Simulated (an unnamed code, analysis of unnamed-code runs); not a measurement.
# V_K (−1) in a 54-atom cell of K2TiF6 (P-3m1), part 2 of 2

Aim: the structure, spin and electronic states of V_K in K2TiF6 (P-3m1) with charge −1. The model is a cell of 54 host atoms with 1 K taken out.

unnamed code; plane-wave PAW DFT, r2SCAN; relaxation and single points of a defect supercell at fixed charge in a uniform background.

So far: The structure; Relaxing the atoms, r2SCAN.

**3. Single point on the relaxed structure**

Level of this step: plane-wave PAW DFT, r2SCAN; single point of a charged defect supercell on the structure relaxed with r2SCAN; PAW set soft_1 (unnamed code).

This run also reports how far each state near the gap is spread.

The input, qm1.point/input.yaml:

```yaml
crystal:
  checkpoint: "../qm1.relax_smeared.run"
  host: checkpoint
total_charge: -1
basis:
  ecutwfc: 500
  xc_grid: 2
hamiltonian:
  xc: r2scan
  pseudopotentials: { kind: paw, paw: { folder: soft_1 } }
kpoints:
  mp_grid: { grid: [1, 1, 1] }
scf:
  occupations: { method: fermi_dirac, width: 0.01 }
  max_iter: 80
output:
  forces: true
  eigenvalues: true
  charged_corrections:
    epsilon: [2.35, 2.35, 2.3]
    static_epsilon: [9.48, 9.48, 10.72]
    defect_position: [0.666667, 0.666667, 0.649848]
  eigenstates: { localisation: true }
  populations: true
  band_densities: [{ bands: [v1, v1] }, { bands: [c1, c1] }]
  write_density: true
  write_potential: true
  volumetric_format: npy
checkpoint:
  read: "../qm1.relax_smeared.run"
  write: "../qm1.point.run"
  compress: false
  write_wavefunctions: false
  write_every: 100000
```

The run is started by

```
$ dft run input.yaml --threads 4 --pin off --max-ram 7536MiB --backend cpu --events-out ev --progress --plain --runs-dir out
```

Numbers of over 12 decimals in the logs are rounded to 6 here.

Output:

```text
[...]
crystal.checkpoint: the structure is that of <dir>, a `relax` run, at its step 5: its result, under r2scan at a charge of -1 e; 53 atoms read, 0 with a starting moment; crystal.structure_sha256 for this input is
[...]
Crystal: 53 atoms, lattice volume = 777.746 Å³
Basis set: ecut = 500 eV, 19761 PW (Γ), exchange–correlation on 150×150×144 points (8 copies of the dense FFT grid, shifted against one another)
Bands: 265, of which v1, the nominal top of the filled ones, is band 212 counted from 1 (211 counted from 0)
Symmetry: 1 space group operations
[...]
k-points: 1
[...]
SCF iter   1: F=—  HF=-61222.520706 eV  |F-HF|=—  |Δ(HF+E_count)|=         —  Δρ=1.18e-6  dr2=2.55e-8  dr2_τ=7.27e-10  ethr=1.90e-11  ⟨swp⟩=3.0  Hψ=674  notcnv=0
[...]
SCF iter   2: F=-61222.520706 eV  HF=-61222.520706 eV  |F-HF|=3.34e-8  |Δ(HF+E_count)|=   2.54e-8  Δρ=8.03e-7  dr2=1.39e-8  dr2_τ=2.88e-10  ethr=6.01e-12  ⟨swp⟩=7.0  Hψ=1335  notcnv=0
SCF 1 converged in 2 iterations: F = -61222.520706 eV  dr2 = 1.39e-8
[...]
WARN: The input density's exchange-correlation potential varies sharply where the density is thin. Do not read a vacuum level from v_tot or v_xc, or from such a field of the output density. [...]
SCF converged after 2 iterations
Free energy (F): -61222.520706 eV
[...]
Internal energy: -61222.520706 eV  (E = F + TS)
E sigma→0 (E₀):  -61222.520706 eV
Fermi energy:    3.532096 eV
[...]
--- Forces (eV/Å), atoms counted from 1 ---
  atom   1  K     -0.00092124    -0.00024365     0.00144636
  atom   2  K     -0.00024332     0.00001666     0.00186182
  [... 12 atoms left out ...]
  atom  15  F     -0.00064114     0.00070687    -0.00230852
  [... 21 atoms left out ...]
  atom  37  F     -0.00073993    -0.00023734    -0.00252551
  [... 3 atoms left out ...]
  atom  41  F      0.00047444    -0.00032732    -0.00182451
  [... 2 atoms left out ...]
  atom  44  F     -0.00033776     0.00050283    -0.00254097
  [... 1 atom left out ...]
  atom  46  F      0.00151655    -0.00001607    -0.00019465
  atom  47  F     -0.00134430     0.00008524    -0.00090828
  [... 1 atom left out ...]
  atom  49  F     -0.00097666     0.00120291    -0.00119299
  atom  50  F     -0.00028609    -0.00199906    -0.00058829
  atom  51  F     -0.00084607    -0.00154929    -0.00063888
  atom  52  F      0.00062526     0.00131144    -0.00030567
  [... 1 atom left out ...]
  max |Σ_I F_I| component: 7.83e-4 eV/Å
[...]
F Makov-Payne    = n/a  (the rows are of the electrons' constant alone; dft place-levels tells what screens the charge)
[...]
--- Band table (eV) ---
[...]
--- Löwdin populations: 53 sites ---
  site symbol       q [e]
     0      K      8.1501
     1      K      8.1501
  [... 12 atoms left out ...]
    14      F      7.5278
  [... 21 atoms left out ...]
    36      F      7.5238
  [... 3 atoms left out ...]
    40      F      7.5236
  [... 2 atoms left out ...]
    43      F      7.5237
  [... 1 atom left out ...]
    45      F      7.5292
    46      F      7.5292
  [... 1 atom left out ...]
    48      F      7.5291
    49      F      7.5291
    50      F      7.5291
    51      F      7.5291
  [... 1 atom left out ...]
  spilling = 0.002709 (of n_electrons = 424.000000)
--- Band densities, each state counted as filled ---
  window                                       electrons  max residual (eV)  cut levels
  bands: [v1, v1]                               2.000000             2.8e-9           0
  bands: [c1, c1]                               2.000000             1.9e-5           0
```

It took 8 s on 4 threads of Arm Neoverse V1, shared host; peak memory 1.2 GiB; 29 s of CPU time.

States next to the filling edge at the first k-point, on the run's own zero (eigenstates.tsv). The participation number counts the atoms that a state is spread over, of 53; bands count from 0.

```
spin  band  energy (eV)  occupation  participation  largest share on  share
both   206        0.721        2.00           15.6               F13   0.13
both   207        0.721        2.00           15.6               F10   0.13
both   208        0.736        2.00           13.8               F48   0.13
both   209        0.801        2.00           14.9               F16   0.12
both   210        0.801        2.00           15.0               F10   0.13
both   211        0.812        2.00           26.9               F10   0.05
both   212        6.247        0.00            5.8               Ti8   0.24
both   213        6.285        0.00            4.6               Ti8   0.32
both   214        6.285        0.00            4.6               Ti7   0.36
both   215        6.324        0.00            6.3               Ti9   0.24
both   216        6.324        0.00            6.3               Ti8   0.24
```

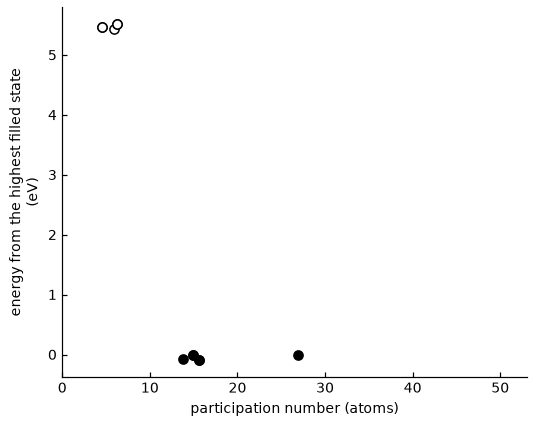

States next to the filling edge at the first k-point: energy against spread. Filled marks are occupied, open marks empty.

Under r2SCAN at the zone centre alone, the highest filled state is spread over 27 of 53 atoms, and the lowest empty one, 5.44 eV above it, is spread over 6 of 53 atoms.

Valence electrons by atom (Löwdin), nearest atoms first, with the excess over far atoms of the same element, which can also hold differences between inequivalent host sites (the log counts sites from 0):

```csv
atom,distance from the centre (Å),electrons,excess
F37,2.85,7.524,-0.026
F41,2.86,7.524,-0.026
F44,2.86,7.524,-0.026
F52,2.96,7.529,-0.020
F49,2.96,7.529,-0.020
F46,2.96,7.529,-0.020
F47,2.96,7.529,-0.020
F50,2.97,7.529,-0.020
```

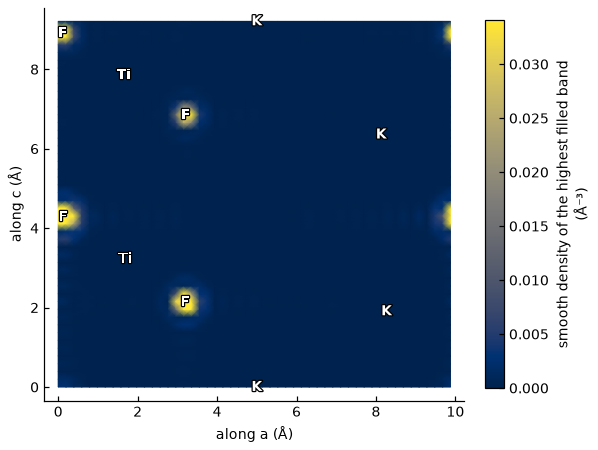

Smooth density of the highest filled band in the ac plane at fractional y = 0.667, through the centre, with atoms of K and Ti and F within 0.45 Å of it.

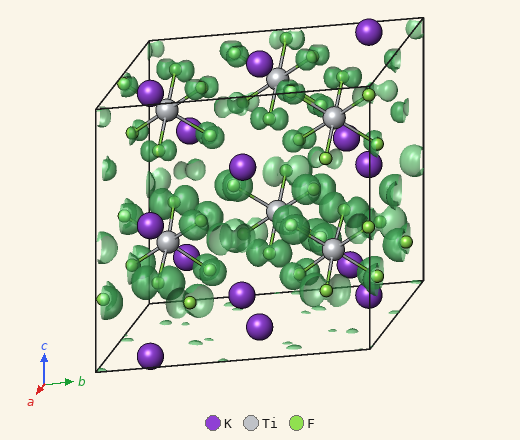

Surface of smooth density of the highest filled band = 0.015 Å⁻³, which holds about 70 % of the integral of its size.

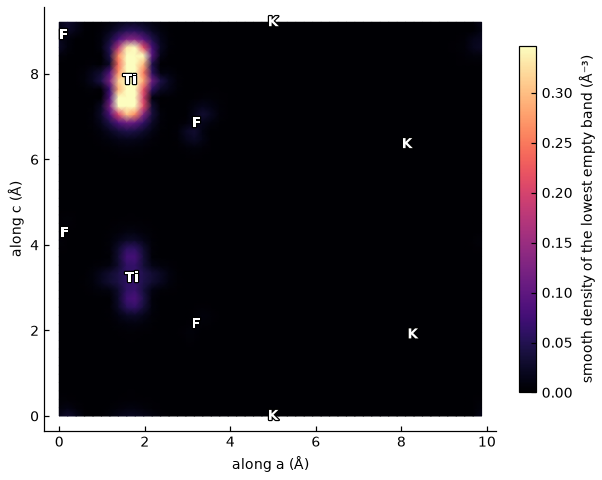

Smooth density of the lowest empty band in the ac plane at fractional y = 0.667, through the centre, with atoms of K and Ti and F within 0.45 Å of it.

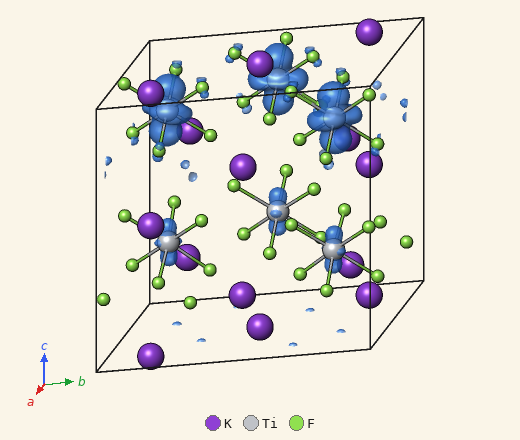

Surface of smooth density of the lowest empty band = 0.036 Å⁻³, which holds about 70 % of the integral of its size.

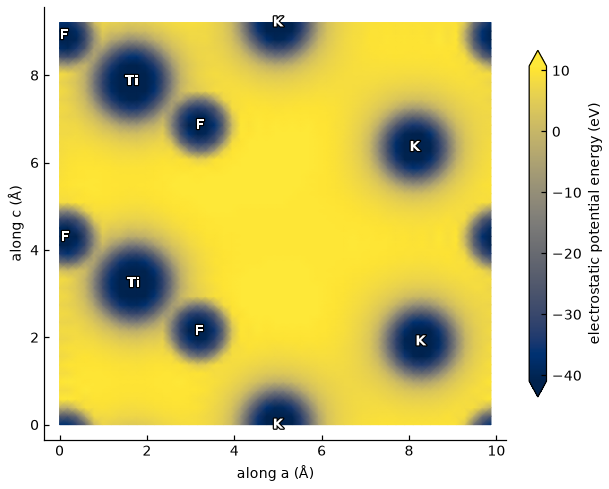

Electrostatic potential energy in the ac plane at fractional y = 0.667, through the centre, with atoms of K and Ti and F within 0.45 Å of it. With pseudopotentials it is smooth inside the atoms' cores, unlike the true potential.

From the caveats of place-levels on the r2SCAN run of this state at the zone centre alone, each cut to its opening words:

- charge −1: it parts from the run at its places by a charge that spreads by about 3.5 Å along one vector (1.5 Å or more is wide), by its potential at epsilon [2.35, 2.35, [...]
- charge −1: its only k-point is the zone centre, where a defect's energies can be off by tenths of an eV or more
- charge −1: its alignment with the host at atomic sites is doubtful: the mean over the far sites moves by -0.0548 eV from their farther parts to their nearer, more than [...]
- charge −1: the far atoms show a dipole or second moment of the defect's charge, for which the correction takes or leaves out 0.081 eV: further moments aren't read, and [...]
- charge −1: its displacements don't fall off away from the defect: farther atoms stand 0.051 Å off the host's places

**4. Results**

```yaml
charge: −1
total_moment: none, the run has no spin polarisation
energy_gained_in_the_first_finished_relaxation_of_this_state_as_set_up: 0.80 eV, from the randomly displaced start
largest_displacement_from_the_ideal_sites: 0.19 Å
atoms_nearest_to_the_centre: F 2.85, F 2.86, F 2.86, F 2.96, F 2.96, F 2.96, F 2.96, F 2.97, F 2.97 Å
highest_filled_state_at_the_first_k_point: spread over 27 of 53 atoms
lowest_empty_state_at_the_first_k_point: 5.44 eV above it, spread over 6 of 53 atoms
```

In words: At charge −1 the cell relaxes by 0.80 eV from its start (a figure that depends in part on that start) in its first finished relaxation; after the last one (r2SCAN) atoms stand up to 0.19 Å from the ideal sites; at the first k-point the highest filled state is spread over 27 of 53 atoms and the lowest empty one lies 5.44 eV above it. place-levels (r2SCAN) holds charge −1 at 0 μB, and puts (0/−1) at 0.23 eV above the valence top, with a gap of 5.47 eV. The energy fell by 0.795 eV from the randomly displaced start; against the sites as typed, K30 ends farthest off, by 0.19 Å. Against a neutral run at the same places, place-levels reads the difference in charge as wide (3.46 Å where it is widest against the cell, wide from 1.48 Å); the carrier so read can be that of either run. Limits: sampling at the zone centre alone can move energies of charged and open-shell states by tenths of an eV or more in cells of this size; r2SCAN makes the gap too small and tends to spread out bound carriers.

[Logs are printed without paths, hosts, clocks, repeated set-up lines and the standing remarks that a program may print on its own settings, such as how far it seeks lower states.]

[Hosts, paths, dates, database ids (printed as entryN), source tags and the programs' standing remarks are cut or masked in the printed files.]

[A defect's name tells the site on which it was built; relaxed atoms can leave that site.]

[For some hosts the program warned that the k-mesh of the response run may be too coarse for force constants and the static dielectric constant; such warnings are not shown here.]
